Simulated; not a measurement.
**Single-point calculation, with input and output: TaMnN$_{2}$ (part 1 of 2)**

The run: single-point calculation of TaMnN$_{2}$ (Fd-3m, 8 atoms in the cell). Method and program: DFT, PBE, plane waves, PAW, Ueff = 8 eV on Ta d, spin-polarised.

The structure was made by a generator, so it may or may not be a known phase. Figures and captions count atoms from 1; the log counts them from 0 in places.

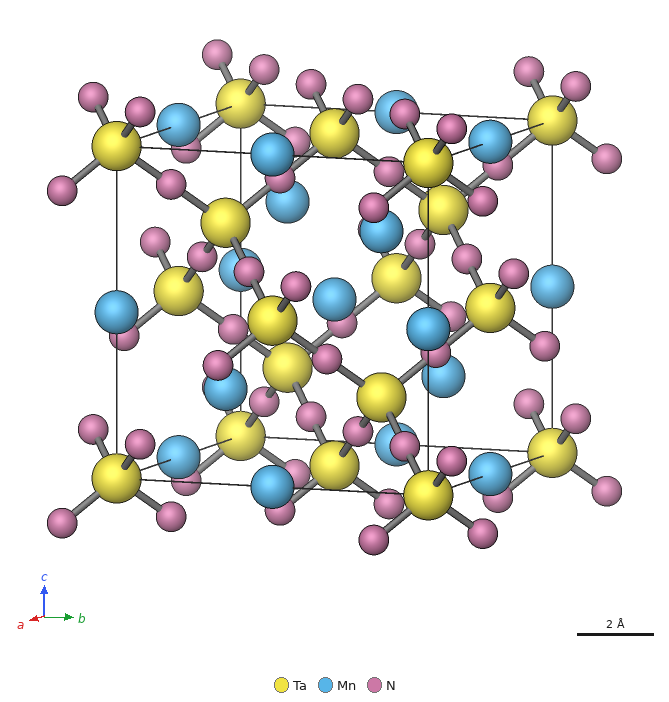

*The structure as given in the input (ball-and-stick view of the cell 4 times as large as that of the calculation, set on its symmetry axes, seen slightly off an axis; bonded neighbours outside the cell are drawn too).*

## Input
```yaml
crystal:
  lattice:
    - [0.0, 4.4207775568, 4.4207775568]
    - [4.4207775568, 0.0, 4.4207775568]
    - [4.4207775568, 4.4207775568, 0.0]
  atoms:
    - { symbol: Ta, position: [0.25, 0.25, 0.25] }
    - { symbol: Ta, position: [0.0, 0.0, 0.0] }
    - { symbol: Mn, position: [0.75, 0.75, 0.75], spin: 5.84 }
    - { symbol: Mn, position: [0.5, 0.5, 0.5], spin: 5.84 }
    - { symbol: "N", position: [0.125, 0.125, 0.125], spin: 0.18 }
    - { symbol: "N", position: [0.625, 0.125, 0.125], spin: 0.18 }
    - { symbol: "N", position: [0.125, 0.625, 0.125], spin: 0.18 }
    - { symbol: "N", position: [0.125, 0.125, 0.625], spin: 0.18 }
basis:
  ecutwfc: 420
kpoints:
  mp_grid: { grid: [8, 8, 8] }
hamiltonian:
  xc: pbe
  hubbard: { sites: [{ species: Ta, l: d, u_eff: 8.0 }], double_counting: fll }
scf:
  occupations: { method: gaussian, width: 0.1 }
output:
  forces: true
  eigenvalues: true
  stress: true
magnetization:
  spin_polarized: true
```

Machine: 1 thread of Intel Xeon @ 2.70GHz, 189 GiB of memory available, shared host.

Run as:
```bash
dft run input.yaml --threads 1 --pin off --max-ram 2560MiB --backend cpu --events-out ev --progress --plain --runs-dir out
```

## The program's output
```
Warning: where an SCF of this run starts from atoms to list the orders of its open shells, Mn (sites 2, 3, from 0) starts with 5.00 μB on its 3d shell, in the place of the 5.84 μB that the deck gives it: its open shells can hold no more by Hund's first rule. To start from spheres of the given moment, type scf.initial_density.shell_occupations: []
Ta: projections on atomic orbitals take those of the free atom [Kr 4d10 4f14] 5s2 5p6 5d3 6s2, of charge +0.00 (hamiltonian.pseudopotentials.projection_atoms); the dataset's partial waves leave at most 6.0e-5 of an orbital's norm unspanned inside its sphere
Mn: projections on atomic orbitals take those of the free atom [Ne] 3s2 3p6 3d5 4s2, of charge +0.00 (hamiltonian.pseudopotentials.projection_atoms); the dataset's partial waves leave at most 9.0e-7 of an orbital's norm unspanned inside its sphere
N: projections on atomic orbitals take those of the free atom [He] 2s2 2p3, of charge +0.00 (hamiltonian.pseudopotentials.projection_atoms); the dataset's partial waves leave at most 9.3e-9 of an orbital's norm unspanned inside its sphere
Engine: dft, x86_64-unknown-linux-gnu
Pseudopotentials: kind: paw
Pseudopotential: Ta, paw, valence charge 13, recommended cutoff 420 eV (normal), Ta.paw
Pseudopotential: Mn, paw, valence charge 15, recommended cutoff 420 eV (normal), Mn.paw
Pseudopotential: N, paw, valence charge 5, recommended cutoff 420 eV (normal), N.paw
Functional definition: PBE
  parameter kappa = 0.804
  parameter beta = 0.06672455060314922
  exchange = pbe_x(kappa = kappa, mu = beta*pi^2/3)
  correlation = pbe_c(beta = beta)
Crystal: 8 atoms, lattice volume = 172.793 Å³
Basis set: ecut = 420 eV, 3383 PW (Γ), exchange–correlation on 90×90×90 points (8 copies of the dense FFT grid, shifted against one another)
Bands: 54, of which v1, the nominal top of the filled ones, is band 38 counted from 1 (37 counted from 0)
Symmetry: 48 space group operations
Space group: Fd-3m (ITA 227), of the structure as read, at distance tolerance 5.6e-5 Å
Magnetic group: BNS 227.128 (UNI 1630), of the structure as read, at distance tolerance 5.6e-5 Å
k-points: 29 of 512
Non-local potential: Ta, projectors of the file, l = 0: 3, l = 1: 2, l = 2: 2, l = 3: 1
Non-local potential: Mn, projectors of the file, l = 0: 3, l = 1: 2, l = 2: 3, l = 3: 1
Non-local potential: N, projectors of the file, l = 0: 2, l = 1: 2, l = 2: 1
PAW form: soft (Blöchl's): semilocal exchange-correlation on the pseudo side does not see the compensation charge
PAW one-centre angular grid: Ta, 590 points (default); XC on 64 Gauss nodes
PAW one-centre angular grid: Mn, 590 points (default); XC on 64 Gauss nodes
PAW one-centre angular grid: N, 110 points (default); XC on 64 Gauss nodes
Initial density: superposition of atomic densities (chi_scale 0.1, normalization cell, long waves kept (reshape's long-wave potential 0.07 eV rms))
Starting moments: Σ|m| = 12.4 μB on 6 of 8 sites
Initial wavefunctions: pseudopotential atomic-orbital guess
Functional: x = pbe(κ = 0.804, μ = 0.2195149727645171), c = pbe(β = 0.06672455060314922)
SCF iter   1: F=—  HF=-29182.159058 eV  |F-HF|=—  |Δ(HF+E_count)|=         —  Δρ=1.10e-1 (↑4.49e-2 ↓1.10e-1)  dr2=2.93e1  dr2_m=4.57e0  M=9.077 μB ∫|m|=9.161 μB  β_m=0.30  ethr=3.10e-3  ⟨swp⟩=6.0  Hψ=11712  notcnv=0
preconditioner: auto → Kerker (q_TF=auto, 2.379 Å⁻¹)  [metal: Δε(μ)=0.002 eV  Ē_g=8.507 eV  σ=0.100 eV  W_gap=0.01  n_scr=50 (ndim 8)  ℏωp=18.7 eV  f_vac=0.000  D(μ)=19.55/eV (n_scr^D=282)]
spin=Collinear: Kerker preconditioning applied to the charge; magnetization (m = ρ↑ − ρ↓) channel mixes plain (no charge-response kernel on spin).
SCF iter   2: F=—  HF=-29178.047166 eV  |F-HF|=—  |Δ(HF+E_count)|=    4.11e0  Δρ=3.44e-2 (↑3.28e-2 ↓3.44e-2)  dr2=5.84e0  dr2_m=7.47e-1  M=11.305 μB ∫|m|=11.314 μB  β_m=0.30  ethr=3.10e-3  ⟨swp⟩=3.0  Hψ=6805  notcnv=0  defer=249
SCF iter   3: F=—  HF=-29177.490362 eV  |F-HF|=—  |Δ(HF+E_count)|=   5.57e-1  Δρ=2.66e-2 (↑2.05e-2 ↓2.66e-2)  dr2=9.94e-1  dr2_m=5.55e-1  M=11.373 μB ∫|m|=11.376 μB  β_m=0.30  ethr=3.10e-3  ⟨swp⟩=2.1  Hψ=5279  notcnv=0  defer=243
SCF iter   4: F=—  HF=-29177.637143 eV  |F-HF|=—  |Δ(HF+E_count)|=   1.47e-1  Δρ=1.77e-2 (↑1.65e-2 ↓1.77e-2)  dr2=4.14e-1  dr2_m=2.97e-1  M=11.597 μB ∫|m|=11.600 μB  β_m=1.00  ethr=1.31e-3  ⟨swp⟩=2.1  Hψ=3891  notcnv=0  defer=245
SCF iter   5: F=—  HF=-29177.916636 eV  |F-HF|=—  |Δ(HF+E_count)|=   2.79e-1  Δρ=4.75e-3 (↑4.75e-3 ↓4.48e-3)  dr2=1.88e-1  dr2_m=3.83e-3  M=11.768 μB ∫|m|=11.777 μB  β_m=0.30  ethr=5.45e-4  ⟨swp⟩=2.1  Hψ=4989  notcnv=0  defer=246
SCF iter   6: F=—  HF=-29177.910185 eV  |F-HF|=—  |Δ(HF+E_count)|=   6.45e-3  Δρ=2.92e-3 (↑2.92e-3 ↓2.27e-3)  dr2=2.83e-2  dr2_m=3.85e-3  M=11.824 μB ∫|m|=11.831 μB  β_m=1.00  ethr=2.48e-4  ⟨swp⟩=1.9  Hψ=3910  notcnv=0  defer=249
SCF iter   7: F=—  HF=-29177.927266 eV  |F-HF|=—  |Δ(HF+E_count)|=   1.71e-2  Δρ=1.46e-3 (↑9.34e-4 ↓1.46e-3)  dr2=6.38e-3  dr2_m=8.89e-4  M=11.861 μB ∫|m|=11.872 μB  β_m=1.00  ethr=3.72e-5  ⟨swp⟩=2.0  Hψ=5093  notcnv=0  defer=248
SCF iter   8: F=—  HF=-29177.932699 eV  |F-HF|=—  |Δ(HF+E_count)|=   5.43e-3  Δρ=1.62e-3 (↑7.08e-4 ↓1.62e-3)  dr2=9.02e-3  dr2_m=5.36e-4  M=11.881 μB ∫|m|=11.893 μB  β_m=0.30  ethr=8.39e-6  ⟨swp⟩=2.1  Hψ=4651  notcnv=0  defer=250
Mixer restart at iter 8: flushing history
spin-set hold released at iteration 8 (site moments contracting): the magnetisation degrees of freedom join the quasi-Newton model from the next iteration; the mixer history was flushed
SCF iter   9: F=—  HF=-29177.934479 eV  |F-HF|=—  |Δ(HF+E_count)|=   1.78e-3  Δρ=7.12e-4 (↑3.45e-4 ↓7.12e-4)  dr2=1.19e-3  dr2_m=2.38e-4  M=11.879 μB ∫|m|=11.893 μB  β_m=0.61  ethr=8.39e-6  ⟨swp⟩=2.0  Hψ=3511  notcnv=0  defer=250
SCF iter  10: F=—  HF=-29177.939981 eV  |F-HF|=—  |Δ(HF+E_count)|=   5.50e-3  Δρ=1.81e-3 (↑5.04e-4 ↓1.81e-3)  dr2=1.11e-2  dr2_m=7.55e-4  M=11.883 μB ∫|m|=11.899 μB  β_m=0.53  ethr=1.57e-6  ⟨swp⟩=2.9  Hψ=5598  notcnv=0  defer=251
SCF iter  11: F=—  HF=-29177.939356 eV  |F-HF|=—  |Δ(HF+E_count)|=   6.25e-4  Δρ=2.59e-4 (↑2.59e-4 ↓1.86e-4)  dr2=2.40e-4  dr2_m=2.35e-5  M=11.879 μB ∫|m|=11.899 μB  β_m=0.69  ethr=1.57e-6  ⟨swp⟩=2.0  Hψ=4938  notcnv=0  defer=251
SCF iter  12: F=—  HF=-29177.939528 eV  |F-HF|=—  |Δ(HF+E_count)|=   1.72e-4  Δρ=1.29e-4 (↑1.29e-4 ↓1.07e-4)  dr2=7.20e-5  dr2_m=5.14e-6  M=11.882 μB ∫|m|=11.903 μB  β_m=0.82  ethr=3.15e-7  ⟨swp⟩=1.9  Hψ=3703  notcnv=0  defer=251
SCF iter  13: F=—  HF=-29177.939614 eV  |F-HF|=—  |Δ(HF+E_count)|=   8.55e-5  Δρ=5.16e-5 (↑5.16e-5 ↓2.35e-5)  dr2=1.05e-5  dr2_m=9.10e-7  M=11.883 μB ∫|m|=11.906 μB  β_m=0.91  ethr=9.47e-8  ⟨swp⟩=2.3  Hψ=4253  notcnv=0  defer=254
SCF iter  14: F=—  HF=-29177.939623 eV  |F-HF|=—  |Δ(HF+E_count)|=   9.67e-6  Δρ=2.65e-5 (↑1.25e-5 ↓2.65e-5)  dr2=1.66e-6  dr2_m=3.65e-7  M=11.884 μB ∫|m|=11.907 μB  β_m=0.95  ethr=1.39e-8  ⟨swp⟩=2.0  Hψ=4057  notcnv=0  defer=254
SCF iter  15: F=—  HF=-29177.939625 eV  |F-HF|=—  |Δ(HF+E_count)|=   1.56e-6  Δρ=7.40e-6 (↑3.01e-6 ↓7.40e-6)  dr2=1.22e-7  dr2_m=2.54e-8  M=11.884 μB ∫|m|=11.907 μB  β_m=0.98  ethr=2.19e-9  ⟨swp⟩=2.0  Hψ=4171  notcnv=0  defer=254
iter 16 met the thresholds in force, and the SCF goes on: an eigenvalue changes by 1.00 meV, over its tolerance of 0.50 meV (output.eigenvalues, Limitations)
SCF iter  16: F=-29177.939625 eV  HF=-29177.939625 eV  |F-HF|=4.89e-8  |Δ(HF+E_count)|=   1.81e-7  Δρ=3.22e-6 (↑2.49e-6 ↓3.22e-6)  dr2=6.25e-8  dr2_m=1.94e-9  M=11.884 μB ∫|m|=11.908 μB  β_m=0.99  ethr=1.32e-10  ⟨swp⟩=12.3  Hψ=13354  notcnv=0
SCF iter  17: F=-29177.939625 eV  HF=-29177.939625 eV  |F-HF|=9.02e-10  |Δ(HF+E_count)|=   5.96e-9  Δρ=8.13e-7 (↑8.13e-7 ↓6.60e-7)  dr2=4.89e-10  dr2_m=7.14e-10  M=11.884 μB ∫|m|=11.908 μB  ethr=8.22e-11  ⟨swp⟩=2.0  Hψ=9183  notcnv=0
SCF 1 converged in 17 iterations: F = -29177.939625 eV  dr2 = 4.89e-10
  greatest PAW one-centre occupation: 1.003 electrons in one spin orbital (limit 2), on the Mn atom at site 3 (counted from 0), in its partial waves of l = 1
```

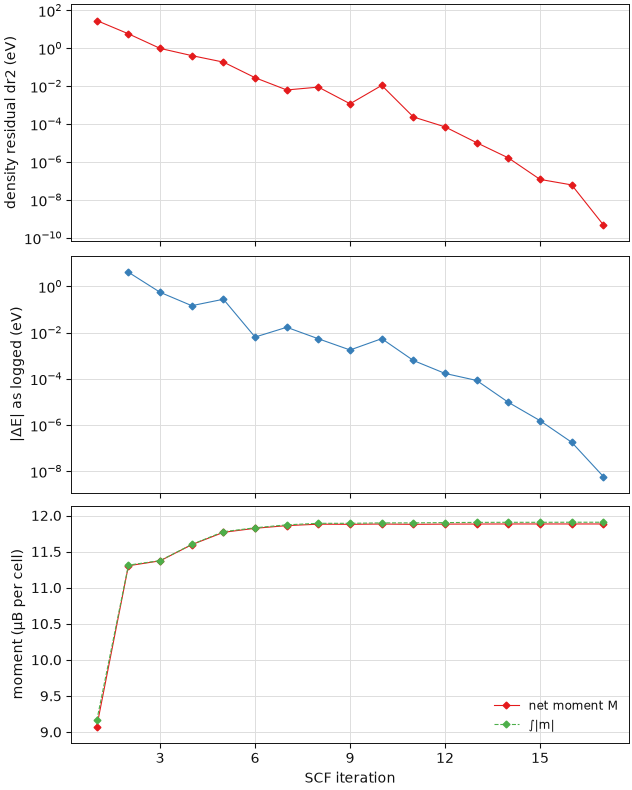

*Convergence of the self-consistent field: density residual dr2, size of the energy change and magnetic moment against the SCF iteration.*

The residual comes down, with one marked jump up, by a factor of about 9, at step 10. The net moment goes from 9.1 to 11.9 μB per cell.

Cost: the run behind this (8 atoms in its input) needed 81 s on one thread of Intel Xeon at 2.7 GHz. The machine was shared with other jobs. The program was a development build.
